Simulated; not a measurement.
# Infrared spectrum of CaSe from first principles

CaSe in the cubic space group Fm3̄m, a = 5.958 Å. Zone-centre modes computed with PBE by linear response, at the computed lattice constants. Each line is drawn with a width of 10 cm⁻¹, chosen for the plot; the lines are those of transverse modes, and the longitudinal ones of polar modes lie higher.

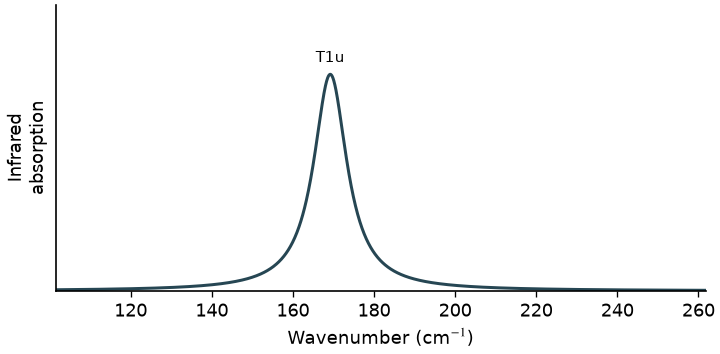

With two atoms in the primitive cell there are 3 optical modes. The two transverse ones lie at 169.2 cm⁻¹; the longitudinal one is lifted by its electric field. The vibrations raise the dielectric constant from 5.62 (electrons alone) to 12.54. By the Lyddane–Sachs–Teller relation the longitudinal partner of the single infrared mode then lies at 253 cm⁻¹.

The run (DFPT phonons, PBE, CaSe, 2 atoms, k-mesh 8×8×8, cutoff 420 eV) took 13 s on 4 threads of Arm Neoverse V2, shared host.
